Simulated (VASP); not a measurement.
# Re seen along its three axes

Rhenium (Re) (space group P6₃/mmc, No. 194), with a = 2.751 Å and c = 4.443 Å. The picture shows the structure after relaxing cell and atoms with PBEsol in VASP.

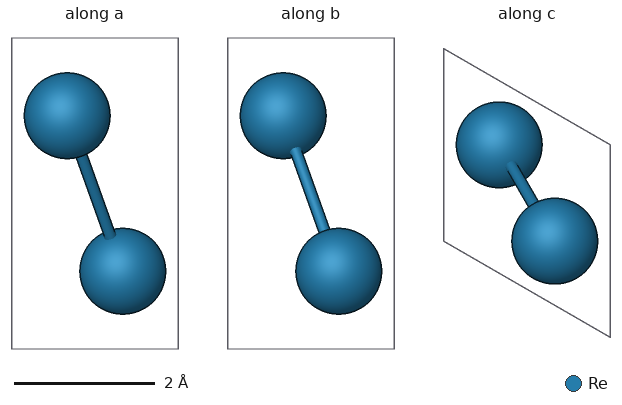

Down c the outline of the cell is a rhombus with angles of 60° and 120°, 2.75 Å on a side. The other two views show the cell's height c = 4.44 Å.

Run time: 74 s on 4 MPI ranks of Intel Xeon Platinum 8259CL at 2.50GHz (Skylake/Cascade Lake), shared host (VASP, cell relaxation, PBEsol, Re, 2 atoms, k-mesh 18×18×10, cutoff 450 eV).
